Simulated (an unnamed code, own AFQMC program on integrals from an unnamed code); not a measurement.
# WF (quartet): quantum Monte Carlo beside coupled cluster at distance W1–F2 = 6.247 Å, def2-SVP

Aim: compute WF (quartet) with auxiliary-field quantum Monte Carlo on the same integrals as coupled cluster, and set the energies side by side.

Computed with the unnamed code, Gaussian basis, and an in-house AFQMC program on its integrals; all values are calculated. Level: def2-SVP, frozen cores.

The runs, in order: PBE (unrestricted); PBE0 (unrestricted); B3LYP (unrestricted); B2PLYP (unrestricted); CCSD(T) on UHF; Phaseless AFQMC, CISD trial on UHF; Phaseless AFQMC, single-determinant trial on UHF; CCSD(T) on ROHF; Phaseless AFQMC, CISD trial on ROHF; Phaseless AFQMC, single-determinant trial on ROHF.

5 further runs of the same task are left out: 1 for a known fault of the program, 4 that didn't finish. Runs told in other sessions of the task aren't counted.

## (1) The system

The geometry derives from a PBE0/def2-TZVP stationary point (not a proven minimum). One bond is set to the value named and the two fragments are kept rigid. No spin-orbit coupling is included. Elements past krypton take def2 core potentials.

2 atoms, charge 0, spin multiplicity 4.

Atoms are counted from 1 here; the program's logs count them from 0.

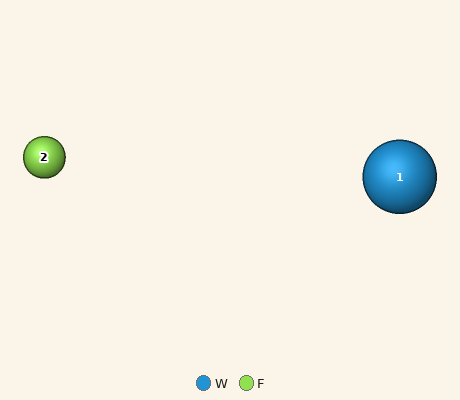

The structure; tungsten blue, fluorine green; atoms are numbered from 1 in the order of the file.

## (2) PBE (unrestricted)

The input, in.yaml:

```yaml
crystal:
  periodic: [false, false, false]
  atoms:
    - {symbol: W, position_ang: [0.000000, 0.000000, 0.000000]}
    - {symbol: F, position_ang: [0.000000, 0.000000, 6.247000]}
basis:
  gaussian: {orbitals: def2-SVP}
magnetization: {spin_polarized: true, initial_magnetization: 3}
hamiltonian: {xc: {name: PBE}}
output: {orbitals: {seedname: orbitals}}
```

Run with:

```
$ dft run in.yaml --threads 1 --pin off --events-out ev --progress --plain --max-ram 1382MiB
```

Log, cut to the lines that bear on the results:

```text
Functional definition: PBE
  name "PBE"
  cite "Perdew, Burke & Ernzerhof, Phys. Rev. Lett. 77, 3865 (1996) doi:10.1103/PhysRevLett.77.3865"
  parent pbe
[...]
455 factors; their error is unknown
[...]
mean field -4530.64061913 eV, -166.4979717747 hartree, gradient 3.0e-6 eV, S^2 5.113961; 28 other end points of the search recorded, 0 dependent functions left out
reference -4530.64064978 eV, -166.4979729009 hartree; 13, 10 occupied and 33, 36 virtual orbitals, 455 factors
Total energy: -4530.64064978 eV, -166.4979729009 hartree
```

Wall time 1.9 min (1 thread of Intel Xeon 6975P-C (Granite Rapids), shared host).

From the report: ⟨S²⟩ of the determinant 5.114 (pure quartet: 3.75). The determinant of PBE (⟨S²⟩ 5.11) is far from a pure spin state, so its energy mixes those of several spin states; that is harmless only where they are near-degenerate.

## (3) PBE0 (unrestricted)

in.yaml, as its differences from that of step 2:

```diff
@@ -8,3 +8,3 @@
 magnetization: {spin_polarized: true, initial_magnetization: 3}
-hamiltonian: {xc: {name: PBE}}
+hamiltonian: {xc: {name: PBE0}}
 output: {orbitals: {seedname: orbitals}}
```

The command is unchanged.

Log, cut to the lines that bear on the results:

```text
Functional definition: PBE0
  name "PBE0"
  cite "Adamo & Barone, J. Chem. Phys. 110, 6158 (1999) doi:10.1063/1.478522"
  cite "Perdew, Burke & Ernzerhof, Phys. Rev. Lett. 77, 3865 (1996) doi:10.1103/PhysRevLett.77.3865"
  parent pbe
[...]
443 factors; integrals over basis functions are off by at most 1.8e-4 eV
[...]
mean field -4529.44699435 eV, -166.4541068728 hartree, gradient 1.7e-6 eV, S^2 5.112795; 31 other end points of the search recorded, 0 dependent functions left out
reference -4529.44701630 eV, -166.4541076794 hartree; 13, 10 occupied and 33, 36 virtual orbitals, 443 factors
Total energy: -4529.44701630 eV, -166.4541076794 hartree
```

Run time: 2.3 min. Hardware: 1 thread of Intel Xeon 6975P-C (Granite Rapids), shared host.

From the report: ⟨S²⟩ of the determinant 5.113 (pure quartet: 3.75). The determinant of PBE0 (⟨S²⟩ 5.11) is far from a pure spin state, so its energy mixes those of several spin states; that is harmless only where they are near-degenerate.

## (4) B3LYP (unrestricted)

in.yaml, as its differences from that of step 3:

```diff
@@ -8,3 +8,2 @@
 magnetization: {spin_polarized: true, initial_magnetization: 3}
-hamiltonian: {xc: {name: PBE0}}
-output: {orbitals: {seedname: orbitals}}
+hamiltonian: {xc: {name: B3LYP}}
```

Same command.

Log, cut to the lines that bear on the results:

```text
Functional definition: B3LYP
  name "B3LYP"
  cite "Stephens, Devlin, Chabalowski & Frisch, J. Phys. Chem. 98, 11623 (1994) doi:10.1021/j100096a001"
  cite "Becke, Phys. Rev. A 38, 3098 (1988) doi:10.1103/PhysRevA.38.3098"
  cite "Lee, Yang & Parr, Phys. Rev. B 37, 785 (1988) doi:10.1103/PhysRevB.37.785"
  cite "Vosko, Wilk & Nusair, Can. J. Phys. 58, 1200 (1980) doi:10.1139/p80-159"
[...]
443 factors; integrals over basis functions are off by at most 1.8e-4 eV
[...]
mean field -4532.97806343 eV, -166.5838712682 hartree, gradient 5.4e-6 eV, S^2 4.868621; 33 other end points of the search recorded, 0 dependent functions left out
reference -4532.97824074 eV, -166.5838777842 hartree; 13, 10 occupied and 33, 36 virtual orbitals, 443 factors
Total energy: -4532.97824074 eV, -166.5838777842 hartree
```

Wall time 2.9 min (1 thread of Intel Xeon 6975P-C (Granite Rapids), shared host).

From the report: ⟨S²⟩ of the determinant 4.869 (pure quartet: 3.75). The determinant of B3LYP (⟨S²⟩ 4.87) is far from a pure spin state, so its energy mixes those of several spin states; that is harmless only where they are near-degenerate.

## (5) B2PLYP (unrestricted)

in.yaml, as its differences from that of step 4:

```diff
@@ -8,2 +8,3 @@
 magnetization: {spin_polarized: true, initial_magnetization: 3}
-hamiltonian: {xc: {name: B3LYP}}
+hamiltonian: {xc: {name: B2PLYP}}
+correlation: {electrons: outside_noble_gas}
```

Launched as before.

Log, cut to the lines that bear on the results:

```text
Functional definition: B2PLYP
  name "B2PLYP"
  cite "Grimme, J. Chem. Phys. 124, 034108 (2006) doi:10.1063/1.2148954"
  cite "Becke, Phys. Rev. A 38, 3098 (1988) doi:10.1103/PhysRevA.38.3098"
  cite "Lee, Yang & Parr, Phys. Rev. B 37, 785 (1988) doi:10.1103/PhysRevB.37.785"
[...]
443 factors; integrals over basis functions are off by at most 1.8e-4 eV
[...]
mean field -4523.02736424 eV, -166.2181898178 hartree, gradient 6.1e-10 eV, S^2 4.917990; 21 other end points of the search recorded, 0 dependent functions left out
5 core orbitals not correlated: weight in the atoms' cores, before any rotation towards them, 1.000 or more for the frozen orbitals, at most 0.000 for the correlated occupied ones
reference -4523.02747833 eV, -166.2181940106 hartree; 8, 5 occupied and 33, 36 virtual orbitals, 443 factors
second order -6.57730983 eV of doubles, -0.00000000 eV of singles
Total energy: -4524.80335199 eV, -166.2834561637 hartree
```

It took 2 min on 1 thread of Intel Xeon 6975P-C (Granite Rapids), shared host.

From the report: ⟨S²⟩ of the determinant 4.918 (pure quartet: 3.75). The determinant of B2PLYP (⟨S²⟩ 4.92) is far from a pure spin state, so its energy mixes those of several spin states; that is harmless only where they are near-degenerate.

## (6) CCSD(T) on UHF

in.yaml, as its differences from that of step 5:

```diff
@@ -8,3 +8,2 @@
 magnetization: {spin_polarized: true, initial_magnetization: 3}
-hamiltonian: {xc: {name: B2PLYP}}
-correlation: {electrons: outside_noble_gas}
+correlation: {method: ccsd_t, electrons: outside_noble_gas, hamiltonian_folder: ham}
```

Same command.

Log, cut to the lines that bear on the results:

```text
Functional definition: HF
  name "HF"
  cite "Fock, Z. Phys. 61, 126 (1930) doi:10.1007/BF01340294"
  parent pbe
[...]
443 factors; integrals over basis functions are off by at most 1.8e-4 eV
[...]
mean field -4506.18743025 eV, -165.5993336580 hartree, gradient 1.4e-6 eV, S^2 4.998452; 63 other end points of the search recorded, 0 dependent functions left out
determinant -4506.18743025 eV, -165.5993336580 hartree, with singles and doubles -4512.36274192 eV, -165.8262721764 hartree
determinant -4506.18739320 eV, -165.5993322967 hartree, with singles and doubles -4512.36265538 eV, -165.8262689958 hartree
determinant -4506.18690633 eV, -165.5993144043 hartree, with singles and doubles -4512.36231654 eV, -165.8262565439 hartree
determinant -4506.18681492 eV, -165.5993110453 hartree, with singles and doubles -4512.36219360 eV, -165.8262520257 hartree
[...]
determinant -4506.11352168 eV, -165.5966175683 hartree, with singles and doubles -4512.32667247 eV, -165.8249466483 hartree
determinant -4506.11350168 eV, -165.5966168332 hartree, with singles and doubles -4512.32664322 eV, -165.8249455737 hartree
determinant -4506.11319184 eV, -165.5966054468 hartree, with singles and doubles -4512.32625440 eV, -165.8249312846 hartree
determinant -4506.11308810 eV, -165.5966016344 hartree, with singles and doubles -4512.32615900 eV, -165.8249277788 hartree
5 core orbitals not correlated: weight in the atoms' cores, before any rotation towards them, 1.000 or more for the frozen orbitals, at most 0.000 for the correlated occupied ones
reference -4506.18743025 eV, -165.5993336580 hartree; 8, 5 occupied and 33, 36 virtual orbitals, 443 factors
second order -5.52286897 eV of doubles, -0.00000000 eV of singles
cycle   1  -6.19573467 eV  change   -2.3e-6 eV  update   4.0e-6
cycle   2  -6.19573592 eV  change   -1.3e-6 eV  update   3.4e-6
perturbative correction -0.11642560 eV, -0.0042785618 hartree
Total energy: -4512.49959177 eV, -165.8313013153 hartree
```

Wall time 48 s (1 thread of Intel Xeon 6975P-C (Granite Rapids), shared host).

From the report: ⟨S²⟩ of the determinant 4.998 (pure quartet: 3.75); correlation -6.3122 eV; T1 0.027; largest double amplitude 0.16. The determinant of CCSD(T) (⟨S²⟩ 5.00) is far from a pure spin state, so its energy mixes those of several spin states; high orders of coupled cluster remove much of that, low ones don't.

This run also writes the integrals to the folder ham.

## (7) Phaseless AFQMC, CISD trial on UHF

It reads the integrals that the CCSD(T) run on this determinant wrote.

Run with:

```
$ afqmc ham --method phaseless --trial cisd --walkers 60 --populations 1 --least-time 40 --time-step 0.005 --steps-per-block 50 --equilibration-blocks 40 --max-blocks 300 --target-error 0.00086 --factor-cut 1e-05 --start spin_pure --seed 5365 --release-times 0.24,0.6,1.2,1.8,2.6 --release-step 0.04 --release-every 4 --taylor-order 6
```

Log:

```text
orbitals 41  electrons 8 5  factors 283 of 443
reference energy -165.59933366 Eh
CCSD correlation -0.22768954 Eh in 24 cycles, weight of the determinant in the CISD state 0.8563
energy of the start -165.834265 Eh
 block  time / (1/Eh)  mean weight  energy / Eh
     1     0.250  1.0029  -165.827662
     2     0.500  1.0015  -165.826956
     3     0.750  1.0008  -165.826485
     4     1.000  1.0012  -165.826837
     5     1.250  0.9988  -165.827756
     6     1.500  1.0021  -165.828761
     7     1.750  1.0022  -165.827261
     8     2.000  0.9999  -165.827894
     9     2.250  1.0023  -165.829594
    10     2.500  1.0020  -165.831074
    11     2.750  0.9992  -165.829570
    16     4.000  1.0000  -165.826507
    21     5.250  0.9992  -165.829970
    26     6.500  1.0005  -165.828765
    31     7.750  1.0027  -165.831722
    36     9.000  1.0019  -165.831594
    41    10.250  1.0031  -165.830276
    46    11.500  1.0005  -165.828627
    51    12.750  1.0012  -165.835921
    56    14.000  1.0015  -165.830123
    61    15.250  0.9981  -165.829910
    66    16.500  0.9989  -165.830805
    71    17.750  1.0014  -165.829929
    76    19.000  1.0002  -165.830685
    81    20.250  0.9978  -165.830403
    86    21.500  1.0011  -165.829418
    91    22.750  1.0002  -165.829843
    96    24.000  1.0021  -165.838785
   101    25.250  0.9942  -165.829981
   106    26.500  0.9980  -165.832376
   111    27.750  1.0013  -165.827827
   116    29.000  0.9972  -165.827860
   121    30.250  1.0001  -165.828756
   126    31.500  1.0028  -165.824908
   131    32.750  0.9988  -165.826173
   136    34.000  0.9947  -165.821241
   141    35.250  1.0018  -165.828072
   146    36.500  0.9991  -165.826393
   151    37.750  1.0017  -165.826540
   156    39.000  1.0052  -165.821478
   161    40.250  0.9934  -165.831107
   166    41.500  1.0024  -165.829338
   171    42.750  1.0013  -165.826327
   176    44.000  1.0025  -165.823854
   181    45.250  0.9996  -165.828099
   186    46.500  0.9986  -165.831543
   191    47.750  0.9970  -165.829811
   196    49.000  0.9978  -165.823897
blocks merged  error / Eh  count
     1  0.000283  160
     2  0.000304  80
     4  0.000332  40
     8  0.000412  20
    16  0.000486  10
released: time / (1/Eh)  energy / Eh  error  mean overlap
  0.24  -165.829824  0.000444  0.9998
  0.60  -165.830565  0.000603  1.0015
  1.20  -165.830019  0.000796  0.9877
  1.80  -165.828752  0.001099  1.0048
  2.60  -165.829743  0.001964  0.9316
energy -165.829109 +/- 0.000412 Eh
```

Energy -4512.4399 ± 0.0112 eV. The run doesn't count as converged. Caveats: constraint bias not in the error; halves of the run differ.

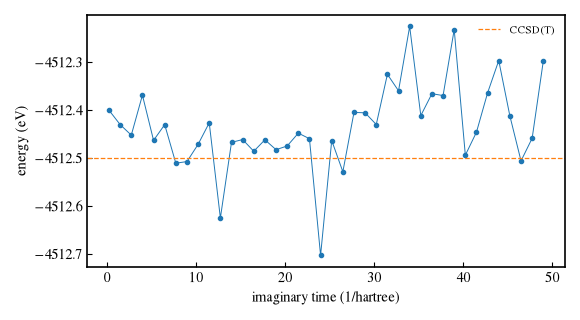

Block energies along the walk.

(Continued in part 2 of 2.)
